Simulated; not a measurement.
# Te2Mo: Al on a Mo site, part 3 of 4

What does Al on a Mo site do to the electrons of Te2Mo (P2_1/m host)? The defect is relaxed in a supercell and its densities are compared with the perfect crystal's.

DFT PBE, scalar-relativistic, plane waves, PAW.

## 4. The neutral defect

File input.yaml:

```yaml
crystal:
  lattice:
    - [-6.33, 3.469, 0.0]
    - [-6.33, -6.938, 0.0]
    - [-0.946795, 0.0, 13.827624]
  atoms:
    - { symbol: Te, position: [0.5301750361, 0.8880436385, 0.3671577764], spin: 0.2 }
    - { symbol: Te, position: [0.8921250333, 0.5618222468, 0.3463542952] }
    - { symbol: Te, position: [0.2068693875, 0.23964756, 0.3445986993] }
    - { symbol: Te, position: [0.7945078564, 0.7567067443, 0.6459371316], spin: 0.2 }
    - { symbol: Te, position: [0.1100881247, 0.4313903688, 0.6522626424] }
    - { symbol: Te, position: [0.4429493744, 0.1008304847, 0.6426050185], spin: 0.2 }
    - { symbol: Te, position: [0.6917682984, 0.723129634, 0.1052040616] }
    - { symbol: Te, position: [0.0250297705, 0.3890821401, 0.1047482994] }
    - { symbol: Te, position: [0.3584556513, 0.055096498, 0.1050204442] }
    - { symbol: Te, position: [0.6468021965, 0.9474352896, 0.8950087006] }
    - { symbol: Te, position: [0.9806160999, 0.6141515281, 0.8959972753] }
    - { symbol: Te, position: [0.3132848136, 0.281576344, 0.8943844545] }
    - { symbol: Te, position: [0.1929081353, 0.7221734124, 0.1506900477] }
    - { symbol: Te, position: [0.526876068, 0.3876470603, 0.1510470772] }
    - { symbol: Te, position: [0.859770514, 0.0561673849, 0.1512200012] }
    - { symbol: Te, position: [0.1464906454, 0.9475932414, 0.8494120845] }
    - { symbol: Te, position: [0.4780163405, 0.6139228088, 0.8483654955] }
    - { symbol: Te, position: [0.8103947086, 0.2819781257, 0.849562853] }
    - { symbol: Te, position: [0.0423483414, 0.8941306438, 0.3918535244], spin: 0.2 }
    - { symbol: Te, position: [0.3854771131, 0.5593269771, 0.387213991] }
    - { symbol: Te, position: [0.7022246144, 0.2301907566, 0.3919781253], spin: 0.2 }
    - { symbol: Te, position: [0.3031361432, 0.7732698489, 0.5980037916] }
    - { symbol: Te, position: [0.6151893638, 0.4263657918, 0.6092089429] }
    - { symbol: Te, position: [0.9493049575, 0.1082819695, 0.6203066805] }
    - { symbol: Al, position: [0.7161208284, 0.9818283497, 0.5054624234], spin: 0.2 }
    - { symbol: Mo, position: [0.0512123944, 0.6309002402, 0.5031541277] }
    - { symbol: Mo, position: [0.3488250815, 0.3194490313, 0.5037757263] }
    - { symbol: Mo, position: [0.6579102118, 0.6572706549, 0.4963440012] }
    - { symbol: Mo, position: [0.9551166226, 0.3480860897, 0.4930386079] }
    - { symbol: Mo, position: [0.2477547862, 0.0500300374, 0.4944403261] }
    - { symbol: Mo, position: [0.9669251783, 0.8587873126, 0.0097334149] }
    - { symbol: Mo, position: [0.3019217735, 0.5218471172, 0.009813134] }
    - { symbol: Mo, position: [0.6339001985, 0.1902626202, 0.0095656421] }
    - { symbol: Mo, position: [0.3729671898, 0.8106350191, 0.9904525437] }
    - { symbol: Mo, position: [0.7041970924, 0.4807531436, 0.9907450677] }
    - { symbol: Mo, position: [0.036304255, 0.1476474155, 0.9900988142] }
magnetization:
  spin_polarized: true
basis:
  ecutwfc: 420
  fft_grid_basis: typed
kpoints:
  mp_grid: { grid: [2, 1, 1] }
hamiltonian:
  xc: pbe
  pseudopotentials: { kind: paw }
scf:
  occupations: { method: gaussian, width: 0.05 }
output:
  forces: true
  stress: false
  eigenvalues: true
  bader: true
  write_density: true
  volumetric_format: npy
  populations: true
```

Started as:

```
$ dft run input.yaml --threads 8 --pin off --max-ram 16384MiB --backend cpu --events-out ev --progress --plain --runs-dir out
```

Output:

```text
Warning: RAYON_NUM_THREADS=8 ignored (pool sized by the plan → 8); use --threads N
Engine: dft, aarch64-unknown-linux-gnu
Pseudopotentials: kind: paw
Pseudopotential: Te, paw, valence charge 16, recommended cutoff 420 eV (normal), Te.paw
Pseudopotential: Al, paw, valence charge 3, recommended cutoff 420 eV (normal), Al.paw
Pseudopotential: Mo, paw, valence charge 14, recommended cutoff 420 eV (normal), Mo.paw
Functional definition: PBE
  parameter kappa = 0.804
  parameter beta = 0.06672455060314922
  exchange = pbe_x(kappa = kappa, mu = beta*pi^2/3)
  correlation = pbe_c(beta = beta)
Crystal: 36 atoms, lattice volume = 910.913 Å³
Basis set: ecut = 420 eV, 17775 PW (Γ), exchange–correlation on 100×128×192 points (8 copies of the dense FFT grid, shifted against one another)
Bands: 326, of which v1, the nominal top of the filled ones, is band 271 counted from 1 (270 counted from 0)
Symmetry: 1 space group operations
Space group: P1 (ITA 1), of the structure as read, at distance tolerance 9.7e-5 Å
Magnetic group: BNS 1.1 (UNI 1), of the structure as read, at distance tolerance 9.7e-5 Å
k-points: 2
Non-local potential: Te, projectors of the file, l = 0: 2, l = 1: 2, l = 2: 2, l = 3: 2
Non-local potential: Al, projectors of the file, l = 0: 2, l = 1: 2, l = 2: 1
Non-local potential: Mo, projectors of the file, l = 0: 3, l = 1: 2, l = 2: 2, l = 3: 1
PAW form: soft (Blöchl's): semilocal exchange-correlation on the pseudo side does not see the compensation charge
PAW one-centre angular grid: Te, 590 points (default); XC on 64 Gauss nodes
PAW one-centre angular grid: Al, 110 points (default); XC on 64 Gauss nodes
PAW one-centre angular grid: Mo, 590 points (default); XC on 64 Gauss nodes
Initial density: superposition of atomic densities (chi_scale 0.1, normalization cell, long waves kept (reshape's long-wave potential 0.12 eV rms))
Starting moments: Σ|m| = 1.2 μB on 6 of 36 sites
Initial wavefunctions: pseudopotential atomic-orbital guess
Functional: x = pbe(κ = 0.804, μ = 0.2195149727645171), c = pbe(β = 0.06672455060314922)
SCF iter   1: F=—  HF=-222587.391657 eV  |F-HF|=—  |Δ(HF+E_count)|=         —  Δρ=2.34e-2 (↑2.33e-2 ↓2.34e-2)  dr2=2.62e1  dr2_m=1.71e-2  M=0.063 μB ∫|m|=0.176 μB  β_m=0.30  ethr=3.10e-3  ⟨swp⟩=6.0  Hψ=4686  notcnv=0  defer=15
Mixer restart at iter 1: flushing history
preconditioner: auto → Resta (q_TF=auto, 2.501 Å⁻¹)  ε∞=6.7  [insulator: Δε(μ)=0.090 eV  Ē_g=7.519 eV  σ=0.050 eV  W_gap=0.79  n_scr=236 (ndim 8)  ℏωp=18.0 eV  f_vac=0.009  D(μ)=10.59/eV (n_scr^D=46)  ε∞_Penn≈6.7]
spin=Collinear: Resta preconditioning applied to the charge; magnetization (m = ρ↑ − ρ↓) channel mixes plain (no charge-response kernel on spin).
SCF iter   2: F=—  HF=-222583.749410 eV  |F-HF|=—  |Δ(HF+E_count)|=    3.64e0  Δρ=1.42e-2 (↑1.41e-2 ↓1.42e-2)  dr2=1.15e1  dr2_m=9.04e-3  M=0.031 μB ∫|m|=0.143 μB  β_m=0.48  ethr=3.10e-3  ⟨swp⟩=2.0  Hψ=1601  notcnv=0  defer=192
SCF iter   3: F=—  HF=-222581.495838 eV  |F-HF|=—  |Δ(HF+E_count)|=    2.25e0  Δρ=6.57e-3 (↑6.51e-3 ↓6.57e-3)  dr2=1.87e0  dr2_m=1.41e-3  M=0.009 μB ∫|m|=0.068 μB  β_m=0.57  ethr=2.13e-3  ⟨swp⟩=2.0  Hψ=1650  notcnv=0  defer=192
SCF iter   4: F=—  HF=-222581.183198 eV  |F-HF|=—  |Δ(HF+E_count)|=   3.13e-1  Δρ=2.70e-3 (↑2.70e-3 ↓2.68e-3)  dr2=7.73e-1  dr2_m=2.74e-5  M=0.007 μB ∫|m|=0.022 μB  β_m=0.54  ethr=3.45e-4  ⟨swp⟩=2.0  Hψ=1892  notcnv=0  defer=192
SCF iter   5: F=—  HF=-222581.157348 eV  |F-HF|=—  |Δ(HF+E_count)|=   2.59e-2  Δρ=1.64e-3 (↑1.63e-3 ↓1.64e-3)  dr2=2.52e-1  dr2_m=1.39e-5  M=0.001 μB ∫|m|=0.014 μB  β_m=0.58  ethr=1.43e-4  ⟨swp⟩=2.0  Hψ=1519  notcnv=0  defer=192
SCF iter   6: F=—  HF=-222581.154089 eV  |F-HF|=—  |Δ(HF+E_count)|=   3.26e-3  Δρ=9.38e-4 (↑9.38e-4 ↓9.30e-4)  dr2=9.30e-2  dr2_m=2.61e-6  M=0.002 μB ∫|m|=0.009 μB  β_m=0.51  ethr=4.66e-5  ⟨swp⟩=1.8  Hψ=1369  notcnv=0  defer=192
SCF iter   7: F=—  HF=-222581.149441 eV  |F-HF|=—  |Δ(HF+E_count)|=   4.65e-3  Δρ=3.40e-4 (↑3.40e-4 ↓3.34e-4)  dr2=8.87e-3  dr2_m=1.06e-6  M=0.002 μB ∫|m|=0.006 μB  β_m=0.60  ethr=1.72e-5  ⟨swp⟩=1.5  Hψ=1322  notcnv=0  defer=192
SCF iter   8: F=—  HF=-222581.151493 eV  |F-HF|=—  |Δ(HF+E_count)|=   2.05e-3  Δρ=2.41e-4 (↑2.39e-4 ↓2.41e-4)  dr2=5.80e-3  dr2_m=2.35e-7  M=0.001 μB ∫|m|=0.004 μB  β_m=0.57  ethr=1.64e-6  ⟨swp⟩=2.0  Hψ=1583  notcnv=0  defer=192
SCF iter   9: F=—  HF=-222581.151870 eV  |F-HF|=—  |Δ(HF+E_count)|=   3.77e-4  Δρ=1.45e-4 (↑1.45e-4 ↓1.45e-4)  dr2=2.18e-3  dr2_m=1.14e-7  M=0.001 μB ∫|m|=0.003 μB  β_m=0.54  ethr=1.07e-6  ⟨swp⟩=2.0  Hψ=1456  notcnv=0  defer=192
[... 2 lines left out ...]
SCF iter  12: F=—  HF=-222581.152143 eV  |F-HF|=—  |Δ(HF+E_count)|=   3.98e-5  Δρ=1.43e-5 (↑1.43e-5 ↓1.40e-5)  dr2=1.25e-5  dr2_m=1.77e-8  M=0.001 μB ∫|m|=0.001 μB  β_m=0.65  ethr=6.90e-8  ⟨swp⟩=2.0  Hψ=1398  notcnv=0  defer=192
SCF iter  13: F=—  HF=-222581.152156 eV  |F-HF|=—  |Δ(HF+E_count)|=   1.34e-5  Δρ=8.90e-6 (↑8.90e-6 ↓8.28e-6)  dr2=6.84e-6  dr2_m=8.72e-9  M=0.000 μB ∫|m|=0.001 μB  β_m=0.69  ethr=2.31e-9  ⟨swp⟩=2.0  Hψ=1718  notcnv=0  defer=192
SCF iter  14: F=—  HF=-222581.152159 eV  |F-HF|=—  |Δ(HF+E_count)|=   2.65e-6  Δρ=1.17e-5 (↑1.10e-5 ↓1.17e-5)  dr2=1.40e-5  dr2_m=6.21e-9  M=0.000 μB ∫|m|=0.001 μB  β_m=0.69  ethr=1.26e-9  ⟨swp⟩=2.0  Hψ=1630  notcnv=0  defer=192
SCF iter  15: F=—  HF=-222581.152159 eV  |F-HF|=—  |Δ(HF+E_count)|=   4.08e-7  Δρ=3.85e-6 (↑3.85e-6 ↓3.20e-6)  dr2=1.35e-6  dr2_m=4.42e-9  M=0.000 μB ∫|m|=0.001 μB  β_m=0.74  ethr=1.26e-9  ⟨swp⟩=2.0  Hψ=1471  notcnv=0  defer=192
SCF iter  16: F=—  HF=-222581.152159 eV  |F-HF|=—  |Δ(HF+E_count)|=   1.25e-7  Δρ=3.29e-6 (↑3.02e-6 ↓3.29e-6)  dr2=1.22e-6  dr2_m=2.68e-9  M=0.000 μB ∫|m|=0.001 μB  β_m=0.60  ethr=2.50e-10  ⟨swp⟩=2.0  Hψ=1577  notcnv=0  defer=192
SCF iter  17: F=—  HF=-222581.152159 eV  |F-HF|=—  |Δ(HF+E_count)|=   2.95e-8  Δρ=1.99e-6 (↑1.89e-6 ↓1.99e-6)  dr2=4.47e-7  dr2_m=1.95e-9  M=0.000 μB ∫|m|=0.001 μB  β_m=0.49  ethr=2.26e-10  ⟨swp⟩=2.0  Hψ=1418  notcnv=0  defer=192
SCF iter  18: F=—  HF=-222581.152159 eV  |F-HF|=—  |Δ(HF+E_count)|=   1.74e-8  Δρ=7.95e-7 (↑7.95e-7 ↓7.26e-7)  dr2=3.93e-8  dr2_m=1.56e-9  M=0.000 μB ∫|m|=0.000 μB  β_m=0.64  ethr=1.85e-11  ⟨swp⟩=10.5  Hψ=5957  notcnv=0
SCF iter  19: F=—  HF=-222581.152159 eV  |F-HF|=—  |Δ(HF+E_count)|=   5.36e-9  Δρ=7.94e-7 (↑5.42e-7 ↓7.94e-7)  dr2=3.81e-8  dr2_m=1.04e-9  M=0.000 μB ∫|m|=0.000 μB  β_m=0.63  ethr=7.27e-12  ⟨swp⟩=2.8  Hψ=2430  notcnv=0
SCF iter  20: F=—  HF=-222581.152159 eV  |F-HF|=—  |Δ(HF+E_count)|=  2.91e-10  Δρ=5.32e-7 (↑5.32e-7 ↓3.40e-7)  dr2=1.48e-8  dr2_m=6.76e-10  M=0.000 μB ∫|m|=0.000 μB  β_m=0.62  ethr=7.03e-12  ⟨swp⟩=2.8  Hψ=2442  notcnv=0
SCF iter  21: F=-222581.152159 eV  HF=-222581.152159 eV  |F-HF|=2.48e-8  |Δ(HF+E_count)|=   2.62e-9  Δρ=5.62e-7 (↑4.72e-7 ↓5.62e-7)  dr2=2.75e-8  dr2_m=4.42e-10  M=0.000 μB ∫|m|=0.000 μB  ethr=2.74e-12  ⟨swp⟩=2.0  Hψ=2403  notcnv=0
SCF 1 converged in 21 iterations: F = -222581.152159 eV  dr2 = 2.75e-8
WARN: the starting moments were not kept: the SCF closed with an absolute magnetisation of 2.4e-4 μB, where they sum to 1.2 μB in size (6 sites). That is at most 0.1 of that sum. Measured as dr2_m measures the in/out step, that magnetisation stands 4.4e-9 eV from none, at or under the dr2_threshold of 1.0e-7 eV: it is no larger than a step whose dr2_m would equal this threshold. The system may hold no moment; this SCF shows only that its start led to no more than that. To try another start: raise the starting moments (crystal.atoms[].spin, magnetization.per_species, magnetization.initial_magnetization, or on a non-collinear deck that types none of these the spinor_matrix: blocks that start its atoms; where the total moment is fixed, keep their sum and leave initial_magnetization as it is; typed ones take the place of any that the run laid by itself, positive ones on a crystal's lanthanoids without a Hubbard term where scf.initial_density.shell_occupations: [] is typed) or, if the notice of its spin-set hold's release reads "site moments contracting" or "site moments show no strong build", lengthen the hold (scf.mixing.spin_hold: { on: { confirm: 4 } }). Each may lead to a state that holds a moment. A second SCF, from the converged charge density, with the starting moments and any scf.initial_density.shell_occupations laid on it anew, would have followed, and was not run: the deck does not ask for one (magnetization.retry_lost_moments is false, the default). To let it run, set magnetization.retry_lost_moments: true and run the deck again, where that key's refused combinations let it; where memory then withholds it, that run's warning says so.
SCF converged after 21 iterations
Magnetization: 0.0001 μB (270.5001 up, 270.4999 down)
Absolute magnetization: 0.0003 μB (∫|ρ↑−ρ↓|, with the PAW one-centre terms)
Spin contamination: 0.0000 ħ² per cell (⟨S²⟩ above its minimum at these occupations)
Per-site moments (μB) at R_I (Å): [(-1.974894562538968e-6, 1.1124992220765704), (-2.44551269543299e-6, 1.0928148646020313), (-1.2048535421845013e-6, 1.0957578334402873), (1.0099404385540216e-6, 1.0914533830358961), (-1.3091113790284603e-7, 1.109116694710367), (-1.0822533304466603e-6, 1.1056327249995588), (-2.6373452737589795e-8, 1.161280933272452), (9.799072811670662e-7, 1.1595858179939857), (9.85403406906852e-7, 1.1671583599032296), (1.107291364506791e-6, 1.1627899667931938), (6.829743713718002e-7, 1.1653523055961328), (4.418950008364384e-7, 1.1585026857036074), (6.080250069511828e-7, 1.1135056604050788), (1.7507634826886728e-7, 1.1102705966629565), (1.6939161117221686e-7, 1.113400048031115), (7.951195606991367e-7, 1.1150460287407835), (1.5985616257804229e-7, 1.115944477464261), (6.441681389083585e-7, 1.1089930164439998), (-8.309593376005902e-7, 1.1268451943081674), (-2.2818939401933846e-6, 1.1409494819155352), (8.993280667406729e-7, 1.129337109274183), (-2.2947310675257647e-6, 1.175597489379188), (-1.9739891280506924e-6, 1.1061213878613534), (-5.92502145958381e-7, 1.0964112140156943), (-7.228640175548352e-8, 1.1124992220765704), (-8.517562433091431e-6, 1.110158755038164), (-2.0585262965552944e-6, 1.109116694710367), (8.383615408352826e-5, 1.0914533830358961), (-5.280945059850783e-6, 1.1254226370267801), (1.0745142605521936e-5, 1.0957578334402873), (-1.3293888226411536e-6, 1.1135056604050788), (2.0550358432375046e-6, 1.1102705966629565), (1.5658602018522624e-6, 1.113400048031115), (3.164839698528479e-6, 1.1149593272132825), (1.9063618822293025e-6, 1.115944477464261), (-3.2373382314115105e-7, 1.1089930164439998)]
Free energy (F): -222581.152159 eV
Harris-Foulkes:  -222581.152159 eV  (|F-HF|=2.48e-8)
Internal energy: -222581.142942 eV  (E = F + TS)
E sigma→0 (E₀):  -222581.147550 eV
Entropy (-TS):   -0.009217 eV (-0.256 meV/atom)
Fermi energy:    12.289477 eV
--- Per-component energies (eV) ---
  E_band       = -6905.006197
  E_kinetic    = 9229.366390
  E_local      = -44387.746987  (includes V_loc(G=0)·N_el)
  E_nonlocal   = -5854.823725
  E_hartree    = 24942.452970
  E_xc         = -5049.958189
  E_vxc        = -5060.190847  (∫ρ·V_xc dr)
  E_paw        = -147585.450682  (= ΣΔE_a)
  E_vpaw       = -10716.518535  (= ΣTr[D̂ρ^β])
  E_aug_tail   = -0.003956  (compensation charges beyond the density's cutoff)
  E_ewald      = -53874.978761
  E_smearing   = -0.009217  (= −TS)
  E_closure    = -0.000000  (closes the sum)
  Σ components = -222581.152159   (vs F -222581.152159, Δ=0.00e0)
--- Forces (eV/Å), atoms counted from 1 ---
  atom   1  Te    -0.00515652     0.00339056    -0.00560739
  atom   2  Te    -0.00821259    -0.00352019    -0.00301338
  atom   3  Te     0.00620618    -0.00528765     0.00282609
  atom   4  Te     0.00635044    -0.00382747     0.00969657
  atom   5  Te    -0.00640137    -0.00155693    -0.00674864
  atom   6  Te    -0.00044545     0.00711499     0.00759296
  atom   7  Te    -0.00255321     0.00011914    -0.00607263
  atom   8  Te    -0.00127387    -0.00303745    -0.00081680
  atom   9  Te     0.00006573     0.00268539     0.00172559
  atom  10  Te     0.00262844     0.00008665    -0.00172951
  atom  11  Te     0.00235711    -0.00335674    -0.00533689
  atom  12  Te    -0.00025901     0.00551741    -0.00128620
  atom  13  Te    -0.00528878     0.00179730    -0.00174599
  atom  14  Te    -0.00173970    -0.00271069    -0.00134201
  atom  15  Te     0.00287314     0.00355459     0.00244528
  atom  16  Te    -0.00076540     0.00102197    -0.00093730
  atom  17  Te    -0.00425466     0.00017660    -0.00189946
  atom  18  Te    -0.00006506    -0.00083653    -0.00120176
  atom  19  Te    -0.00599620    -0.01329784     0.00588645
  atom  20  Te     0.00631633    -0.00484808     0.00370200
  atom  21  Te    -0.00622030    -0.01168591     0.00344356
  atom  22  Te    -0.00844614    -0.00659735     0.00891018
  atom  23  Te    -0.00175680     0.00696848    -0.00266539
  atom  24  Te    -0.00523978     0.00336998    -0.00414543
  atom  25  Al    -0.01111463     0.00971207    -0.00625377
  atom  26  Mo     0.01310130     0.03340476    -0.00494552
  atom  27  Mo     0.00306594     0.01191628    -0.00993426
  atom  28  Mo     0.01174240     0.00196993    -0.00678648
  atom  29  Mo     0.00476942    -0.00707746     0.00676999
  atom  30  Mo    -0.00030547    -0.02260011    -0.00524090
  atom  31  Mo     0.00480473     0.01394365     0.00677520
  atom  32  Mo     0.00599196     0.00138391     0.01728227
  atom  33  Mo     0.00175197    -0.01423776    -0.00285550
  atom  34  Mo     0.00359068    -0.01941476     0.00243767
  atom  35  Mo     0.00217724     0.01362332     0.00219436
  atom  36  Mo    -0.00225438     0.00214444    -0.00113501
  max |Σ_I F_I| component: 4.37e-5 eV/Å
--- Band table (eV) ---
[... 4 lines left out ...]
--- Löwdin populations: 36 sites ---
  site symbol       q [e]    m [muB]
     0     Te     15.9211    -0.0000
     1     Te     15.8542    -0.0000
     2     Te     15.8459    -0.0000
     3     Te     15.8734     0.0000
     4     Te     15.8598     0.0000
     5     Te     15.8903    -0.0000
     6     Te     15.9405    -0.0000
     7     Te     15.9335     0.0000
     8     Te     15.9602     0.0000
     9     Te     15.9477     0.0000
    10     Te     15.9499     0.0000
    11     Te     15.9496     0.0000
    12     Te     15.8711     0.0000
    13     Te     15.8596     0.0000
    14     Te     15.8698     0.0000
    15     Te     15.8745     0.0000
    16     Te     15.8699     0.0000
    17     Te     15.8632     0.0000
    18     Te     15.9524    -0.0000
    19     Te     15.9092    -0.0000
    20     Te     15.9817     0.0000
    21     Te     16.0364    -0.0000
    22     Te     15.9082    -0.0000
    23     Te     15.8888    -0.0000
    24     Al      3.0096    -0.0000
    25     Mo     13.9792    -0.0000
    26     Mo     13.9753    -0.0000
    27     Mo     13.9771     0.0001
    28     Mo     13.9954    -0.0000
    29     Mo     13.9664     0.0000
    30     Mo     13.9940    -0.0000
    31     Mo     13.9975     0.0000
    32     Mo     14.0003     0.0000
    33     Mo     13.9941     0.0000
    34     Mo     14.0031     0.0000
    35     Mo     13.9952    -0.0000
  spilling = 0.004255 (of n_electrons = 541.000000)
--- Bader charges: 36 sites ---
  site symbol  charge [e]  shift [e]    m [muB]
     0     Te     -0.5661     0.0003     0.0000
     1     Te     -0.2526     0.0004     0.0000
     2     Te     -0.2463     0.0004     0.0000
     3     Te     -0.4655     0.0003     0.0000
     4     Te     -0.2648     0.0004     0.0000
     5     Te     -0.5034     0.0002     0.0000
     6     Te     -0.2908     0.0001     0.0000
     7     Te     -0.2865     0.0001     0.0000
     8     Te     -0.3006     0.0001     0.0000
     9     Te     -0.2959     0.0001     0.0000
    10     Te     -0.2993     0.0001     0.0000
    11     Te     -0.2966     0.0001     0.0000
    12     Te     -0.2695     0.0004     0.0000
    13     Te     -0.2657     0.0004     0.0000
    14     Te     -0.2683     0.0004     0.0000
    15     Te     -0.2725     0.0004     0.0000
    16     Te     -0.2701     0.0004     0.0000
    17     Te     -0.2686     0.0004     0.0000
    18     Te     -0.5038     0.0005     0.0000
    19     Te     -0.2661     0.0002     0.0000
    20     Te     -0.5233     0.0005     0.0000
    21     Te     -0.3332     0.0001     0.0000
    22     Te     -0.2749     0.0002     0.0000
    23     Te     -0.3913     0.0007     0.0000
    24     Al      1.7713     0.0036     0.0000
    25     Mo      0.5541     0.0005     0.0000
    26     Mo      0.5523     0.0005     0.0000
    27     Mo      0.5939     0.0006     0.0001
    28     Mo      0.5322     0.0005     0.0000
    29     Mo      0.6005     0.0006     0.0000
    30     Mo      0.5661     0.0005     0.0000
    31     Mo      0.5623     0.0005     0.0000
    32     Mo      0.5573     0.0005     0.0000
    33     Mo      0.5661     0.0005     0.0000
    34     Mo      0.5553     0.0005     0.0000
    35     Mo      0.5642     0.0005     0.0000
  estimated error of the sums over rays = 5.6e-4 e
```

Wall time 68 s (8 threads of Arm Neoverse V2, shared host); peak memory 4.5 GiB.

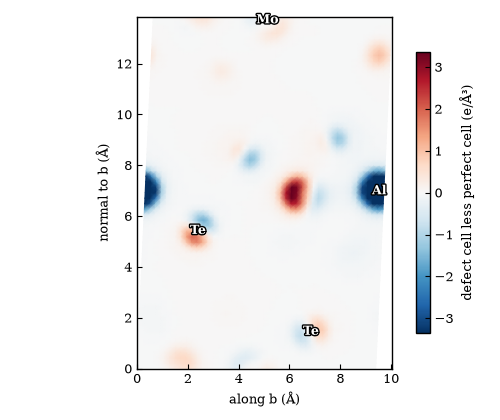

Density of the defect cell less that of the perfect one in a lattice plane of the grid's cell (edges 9.39 and 13.86 Å, at 0.702 of the third edge), which holds Te and Al and Mo; moved atoms show as pairs of gain and loss.

[end of part 3 of 4]
